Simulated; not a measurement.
**Run report: Ag, geometry relaxation (part 1 of 2)**

The run: geometry relaxation of Ag (P6₃/mmc, 4 atoms in the cell). Method and program: DFT LDA, scalar-relativistic, plane waves, PAW, no spin polarisation.

The structure derives from an entry of the Crystallography Open Database. It belongs to a series of runs on one base structure; here: relaxed at 35 GPa. Figures and captions count atoms from 1; the log counts them from 0 in places.

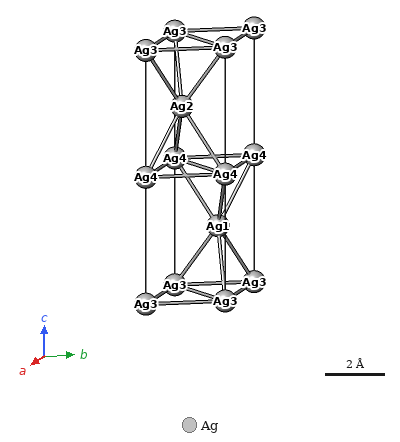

*The starting structure (ball-and-stick view of the cell of the calculation, seen slightly off an axis; atoms are numbered from 1 in the order of the input).*

Near neighbours in the crystal (not all of them lie inside the picture): Ag has 12 Ag at 2.74 Å.

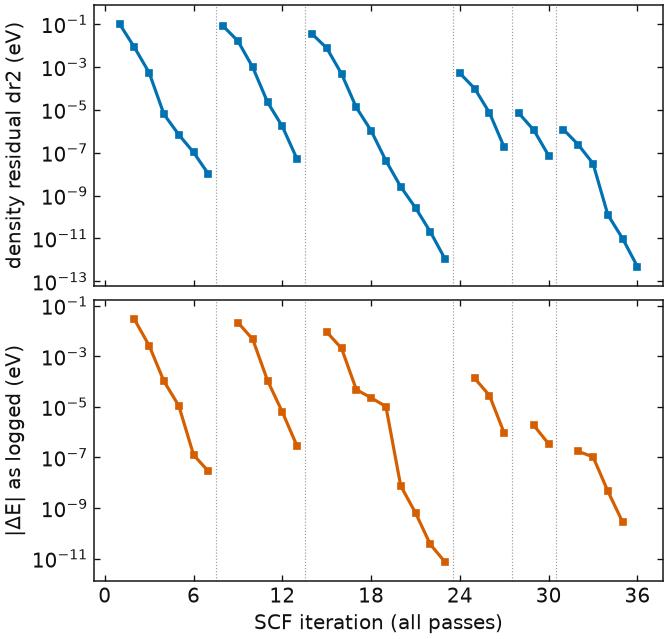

*Convergence of the self-consistent field: density residual dr2 and size of the energy change against the SCF iteration. The dotted lines part the SCF passes of the relaxation: geometry steps, rejected trials and re-solves on a re-selected basis.*

The 6 passes take 3 to 10 iterations each, 36 in all.

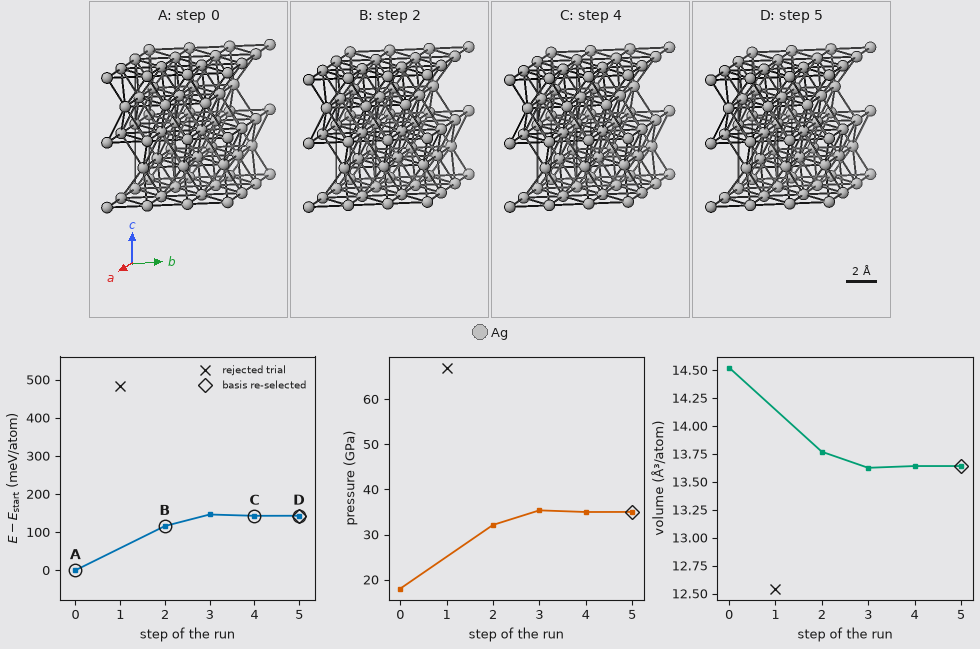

*Frames of the relaxation (ball-and-stick view of the cell of the calculation, repeated 3 × 3 × 1, seen slightly off an axis) above the curves, on which the letters mark them (the first geometry is step 0 here and step 1 in the log).*

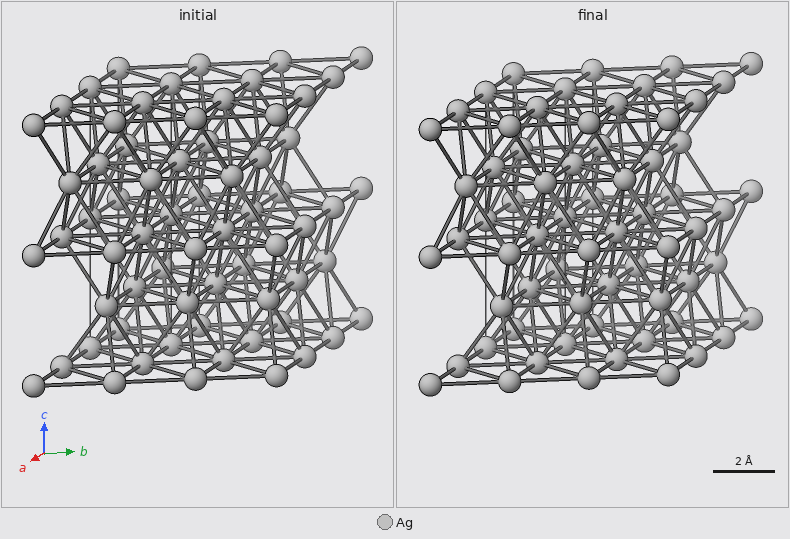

*Before (left) and after (right) the relaxation, at one scale (ball-and-stick view of the cell of the calculation, repeated 3 × 3 × 1, seen slightly off an axis).*

The atoms keep their places relative to the cell (all moves are under 0.005 Å). The drawn cell changes as follows: a = b 2.737 → 2.680 Å (−2.1 %), c 8.955 → 8.770 Å (−2.1 %); the volume changes by −6.1 %. Distances before and after: Ag1–Ag1 2.737 → 2.680 Å. The space group stays P6_3/mmc (No. 194). The energy rises by 143 meV per atom in 4 geometry steps. With the target pressure of 35 GPa, the enthalpy E + pV changes by −49.7 meV per atom. All forces vanish by symmetry, so only the cell relaxes. Pressure: 18.01 GPa at the start and 35.01 GPa at the end. The line search rejected the trial step at point 1 (counted from 0) and went back. A last SCF at the same geometry on a re-selected plane-wave basis shifts the energy by +0.2 meV per atom. (Atoms are counted from 1 in the order of the input.)

These pictures come from the run below.

## Input
```yaml
crystal:
  lattice:
    - [2.7368231827, 0.0, 0.0]
    - [-1.3684115913, 2.3701584019, 0.0]
    - [0.0, 0.0, 8.9549820761]
  atoms:
    - { symbol: Ag, position: [0.3333333333, 0.6666666667, 0.25] }
    - { symbol: Ag, position: [0.6666666667, 0.3333333333, 0.75] }
    - { symbol: Ag, position: [0.0, 0.0, 0.0] }
    - { symbol: Ag, position: [0.0, 0.0, 0.5] }
basis:
  ecutwfc: 420
kpoints:
  mp_grid: { grid: [18, 18, 6] }
hamiltonian:
  xc: lda
scf:
  occupations: { method: fermi_dirac, width: 0.15 }
output:
  forces: true
  stress: true
  eigenvalues: true
relax:
  adjacent_minimum: "off"
  f_tol: 0.001
  max_steps: 60
  cell: { stress_tol: 0.02, p_target: 35.0 }
```

Run as:
```bash
dft run input.yaml --threads 1 --pin off --max-ram 3072MiB --backend cpu --events-out ev --progress --plain --runs-dir out
```

## The program's output
```
band count auto-derived: 47 (N_el = 76.0; filled up to band 38; 46 by the electrons, moments and atoms)
Engine: dft, x86_64-unknown-linux-gnu
Pseudopotentials: kind: paw
Pseudopotential: Ag, paw, valence charge 19, recommended cutoff 420 eV (normal), Ag.paw
Functional definition: SPW92
  exchange = slater_x
  correlation = pw_c
Crystal: 4 atoms, lattice volume = 58.088 Å³
Basis set: ecut = 420 eV, 1151 PW (Γ)
Bands: 47, of which v1, the nominal top of the filled ones, is band 38 counted from 1 (37 counted from 0)
Symmetry: 24 space group operations
Space group: P63/mmc (ITA 194), of the structure as read, at distance tolerance 3.9e-5 Å
k-points: 148 of 1944
Non-local potential: Ag, projectors of the file, l = 0: 3, l = 1: 2, l = 2: 2, l = 3: 1
PAW form: soft (Blöchl's): semilocal exchange-correlation on the pseudo side does not see the compensation charge
PAW frozen core: Ag, regenerated for the run's functional, and the local potential with it (the file was generated under x = pbe(κ = 0.804, μ = 0.2195149727645171), c = pbe(β = 0.06672455060314922))
PAW one-centre angular grid: Ag, 590 points (default); XC on 64 Gauss nodes
Initial density: superposition of atomic densities (neutral atoms: chi_scale 0, normalization atom), corrected by the library's trained network
Initial wavefunctions: pseudopotential atomic-orbital guess
Functional: x = slater, c = lda
SCF iter   1: F=—  HF=-29832.365199 eV  |F-HF|=—  |Δ(HF+E_count)|=         —  Δρ=1.48e-2  dr2=1.01e-1  ethr=1.77e-3  ⟨swp⟩=5.6  Hψ=22542  notcnv=0  defer=129
preconditioner: auto → Kerker (q_TF=auto, 2.853 Å⁻¹)  [metal: Δε(μ)=0.043 eV  Ē_g=13.201 eV  σ=0.150 eV  W_gap=0.07  n_scr=26 (ndim 8)  ℏωp=32.3 eV  f_vac=0.000  D(μ)=1.04/eV (n_scr^D=4)]
SCF iter   2: F=—  HF=-29832.336434 eV  |F-HF|=—  |Δ(HF+E_count)|=   2.88e-2  Δρ=4.87e-3  dr2=8.22e-3  ethr=1.33e-4  ⟨swp⟩=2.8  Hψ=12622  notcnv=0  defer=155
SCF iter   3: F=—  HF=-29832.333818 eV  |F-HF|=—  |Δ(HF+E_count)|=   2.62e-3  Δρ=1.74e-3  dr2=5.35e-4  ethr=1.08e-5  ⟨swp⟩=2.0  Hψ=8797  notcnv=0  defer=155
SCF iter   4: F=—  HF=-29832.333716 eV  |F-HF|=—  |Δ(HF+E_count)|=   1.02e-4  Δρ=1.44e-4  dr2=6.15e-6  ethr=7.05e-7  ⟨swp⟩=2.2  Hψ=10886  notcnv=0  defer=155
SCF iter   5: F=—  HF=-29832.333727 eV  |F-HF|=—  |Δ(HF+E_count)|=   1.11e-5  Δρ=2.95e-5  dr2=6.91e-7  ethr=8.10e-9  ⟨swp⟩=2.1  Hψ=11787  notcnv=0  defer=155
SCF iter   6: F=—  HF=-29832.333726 eV  |F-HF|=—  |Δ(HF+E_count)|=   1.26e-7  Δρ=1.25e-5  dr2=1.03e-7  ethr=1.32e-10  ⟨swp⟩=8.7  Hψ=29428  notcnv=0
SCF iter   7: F=-29832.333726 eV  HF=-29832.333726 eV  |F-HF|=8.69e-9  |Δ(HF+E_count)|=   2.84e-8  Δρ=2.52e-6  dr2=1.01e-8  ethr=1.32e-10  ⟨swp⟩=3.3  Hψ=19218  notcnv=0
SCF 1 converged in 7 iterations: F = -29832.333726 eV  dr2 = 1.01e-8
  greatest PAW one-centre occupation: 1.002 electrons in one spin orbital (limit 2), on the Ag atom at site 1 (counted from 0), in its partial waves of l = 0
relax step   1: F+E_penalty+E_count = -29832.33372643 eV  Δ(F+E_penalty+E_count) = +0.000e0 eV  max|allowed force component| = 1.041e-17 eV/Å  Δτ_max = 0.0000 Å  P = +18.007 GPa  Ω = 58.088 Å³  (7 SCF iters, dr2 threshold 1.00e-7 eV, accepted)
Crystal: 4 atoms, lattice volume = 50.176 Å³
Basis set: ecut = 420 eV, 1019 PW (Γ)
Initial density: handed on by an earlier stage of this run
Initial wavefunctions: those handed on with the density
iter 1 solved again at ethr=1.03e-4 eV; its pass at ethr=3.10e-3 eV (dr2=7.79e-2 eV) is discarded
SCF iter   1: F=—  HF=-29830.426488 eV  |F-HF|=—  |Δ(HF+E_count)|=         —  Δρ=1.34e-2  dr2=8.01e-2  ethr=1.03e-4  ⟨swp⟩=1.6  Hψ=30490  notcnv=0
preconditioner: auto → Kerker (q_TF=auto, 2.924 Å⁻¹)  [metal: Δε(μ)=0.010 eV  Ē_g=14.774 eV  σ=0.150 eV  W_gap=0.02  n_scr=24 (ndim 8)  ℏωp=34.8 eV  f_vac=0.000  D(μ)=1.00/eV (n_scr^D=4)]
SCF iter   2: F=—  HF=-29830.404917 eV  |F-HF|=—  |Δ(HF+E_count)|=   2.16e-2  Δρ=6.90e-3  dr2=1.61e-2  ethr=1.03e-4  ⟨swp⟩=2.4  Hψ=10125  notcnv=0
SCF iter   3: F=—  HF=-29830.400250 eV  |F-HF|=—  |Δ(HF+E_count)|=   4.67e-3  Δρ=1.92e-3  dr2=9.57e-4  ethr=2.12e-5  ⟨swp⟩=2.3  Hψ=9298  notcnv=0
SCF iter   4: F=—  HF=-29830.400141 eV  |F-HF|=—  |Δ(HF+E_count)|=   1.09e-4  Δρ=2.98e-4  dr2=2.26e-5  ethr=1.26e-6  ⟨swp⟩=2.4  Hψ=12104  notcnv=0
SCF iter   5: F=—  HF=-29830.400135 eV  |F-HF|=—  |Δ(HF+E_count)|=   6.22e-6  Δρ=6.29e-5  dr2=1.67e-6  ethr=2.98e-8  ⟨swp⟩=2.6  Hψ=12873  notcnv=0
SCF iter   6: F=-29830.400135 eV  HF=-29830.400135 eV  |F-HF|=2.01e-8  |Δ(HF+E_count)|=   2.77e-7  Δρ=1.11e-5  dr2=4.92e-8  ethr=5.26e-10  ⟨swp⟩=5.5  Hψ=27247  notcnv=0
SCF 2 converged in 6 iterations: F = -29830.400135 eV  dr2 = 4.92e-8
relax step   2: F+E_penalty+E_count = -29830.40013488 eV  Δ(F+E_penalty+E_count) = +1.934e0 eV  max|allowed force component| = 1.272e-17 eV/Å  Δτ_max = 0.0000 Å  P = +66.997 GPa  Ω = 50.176 Å³  energy of the carried Pulay correction = +1.287e-3 eV  (6 SCF iters, dr2 threshold 4.00e-7 eV, rejected (line search))
Crystal: 4 atoms, lattice volume = 55.076 Å³
Basis set: ecut = 420 eV, 1091 PW (Γ)
iter 1 solved again at ethr=4.51e-5 eV; its pass at ethr=3.10e-3 eV (dr2=3.42e-2 eV) is discarded
SCF iter   1: F=—  HF=-29831.880997 eV  |F-HF|=—  |Δ(HF+E_count)|=         —  Δρ=8.26e-3  dr2=3.50e-2  ethr=4.51e-5  ⟨swp⟩=1.1  Hψ=29480  notcnv=0
preconditioner: auto → Kerker (q_TF=auto, 2.879 Å⁻¹)  [metal: Δε(μ)=0.036 eV  Ē_g=13.884 eV  σ=0.150 eV  W_gap=0.06  n_scr=26 (ndim 8)  ℏωp=33.2 eV  f_vac=0.000  D(μ)=1.00/eV (n_scr^D=4)]
SCF iter   2: F=—  HF=-29831.871947 eV  |F-HF|=—  |Δ(HF+E_count)|=   9.05e-3  Δρ=4.45e-3  dr2=7.56e-3  ethr=4.51e-5  ⟨swp⟩=2.2  Hψ=10050  notcnv=0
SCF iter   3: F=—  HF=-29831.869875 eV  |F-HF|=—  |Δ(HF+E_count)|=   2.07e-3  Δρ=1.21e-3  dr2=4.78e-4  ethr=9.94e-6  ⟨swp⟩=2.1  Hψ=9163  notcnv=0
SCF iter   4: F=—  HF=-29831.869827 eV  |F-HF|=—  |Δ(HF+E_count)|=   4.80e-5  Δρ=2.07e-4  dr2=1.28e-5  ethr=6.29e-7  ⟨swp⟩=2.2  Hψ=11380  notcnv=0
SCF iter   5: F=—  HF=-29831.869804 eV  |F-HF|=—  |Δ(HF+E_count)|=   2.28e-5  Δρ=4.72e-5  dr2=1.06e-6  ethr=1.68e-8  ⟨swp⟩=2.7  Hψ=12642  notcnv=0
SCF iter   6: F=—  HF=-29831.869794 eV  |F-HF|=—  |Δ(HF+E_count)|=   1.03e-5  Δρ=9.37e-6  dr2=4.21e-8  ethr=1.39e-9  ⟨swp⟩=2.0  Hψ=9843  notcnv=0
SCF iter   7: F=—  HF=-29831.869794 eV  |F-HF|=—  |Δ(HF+E_count)|=   7.51e-9  Δρ=2.60e-6  dr2=2.57e-9  ethr=5.54e-11  ⟨swp⟩=2.1  Hψ=10165  notcnv=0
SCF iter   8: F=—  HF=-29831.869794 eV  |F-HF|=—  |Δ(HF+E_count)|=  6.44e-10  Δρ=7.41e-7  dr2=2.66e-10  ethr=3.39e-12  ⟨swp⟩=2.0  Hψ=11918  notcnv=0
SCF iter   9: F=—  HF=-29831.869794 eV  |F-HF|=—  |Δ(HF+E_count)|=  3.64e-11  Δρ=1.71e-7  dr2=2.03e-11  ethr=1.00e-12  ⟨swp⟩=1.0  Hψ=6956  notcnv=0
SCF iter  10: F=-29831.869794 eV  HF=-29831.869794 eV  |F-HF|=7.28e-12  |Δ(HF+E_count)|=  7.28e-12  Δρ=2.46e-8  dr2=1.08e-12  ethr=1.00e-12  ⟨swp⟩=4.3  Hψ=22293  notcnv=0
SCF 3 converged in 10 iterations: F = -29831.869794 eV  dr2 = 1.08e-12
relax step   3: F+E_penalty+E_count = -29831.86979361 eV  Δ(F+E_penalty+E_count) = +4.639e-1 eV  max|allowed force component| = 1.735e-17 eV/Å  Δτ_max = 0.0000 Å  P = +32.125 GPa  Ω = 55.076 Å³  energy of the carried Pulay correction = +4.687e-4 eV  (10 SCF iters, accepted)
Crystal: 4 atoms, lattice volume = 54.501 Å³
iter 1 solved again at ethr=5.25e-7 eV; its pass at ethr=3.10e-3 eV (dr2=3.99e-4 eV) is discarded
SCF iter   1: F=—  HF=-29831.748950 eV  |F-HF|=—  |Δ(HF+E_count)|=         —  Δρ=9.86e-4  dr2=5.06e-4  ethr=5.25e-7  ⟨swp⟩=2.0  Hψ=28631  notcnv=0
preconditioner: auto → Kerker (q_TF=auto, 2.884 Å⁻¹)  [metal: Δε(μ)=0.037 eV  Ē_g=13.938 eV  σ=0.150 eV  W_gap=0.06  n_scr=26 (ndim 8)  ℏωp=33.4 eV  f_vac=0.000  D(μ)=1.00/eV (n_scr^D=4)]
SCF iter   2: F=—  HF=-29831.748816 eV  |F-HF|=—  |Δ(HF+E_count)|=   1.34e-4  Δρ=5.00e-4  dr2=9.77e-5  ethr=5.25e-7  ⟨swp⟩=2.5  Hψ=9754  notcnv=0
SCF iter   3: F=—  HF=-29831.748788 eV  |F-HF|=—  |Δ(HF+E_count)|=   2.79e-5  Δρ=1.53e-4  dr2=7.20e-6  ethr=1.28e-7  ⟨swp⟩=2.1  Hψ=9029  notcnv=0
SCF iter   4: F=-29831.748788 eV  HF=-29831.748788 eV  |F-HF|=3.45e-8  |Δ(HF+E_count)|=   8.97e-7  Δρ=2.46e-5  dr2=1.74e-7  ethr=5.26e-10  ⟨swp⟩=2.7  Hψ=26627  notcnv=0
SCF 4 converged in 4 iterations: F = -29831.748788 eV  dr2 = 1.74e-7
```

The LDA cell relaxation behind this (4 atoms in its input) took 85 s of wall time on one thread of Intel Xeon at 2.7 GHz, with a peak memory of 0.56 GiB. The host was shared, and the program was a development build.
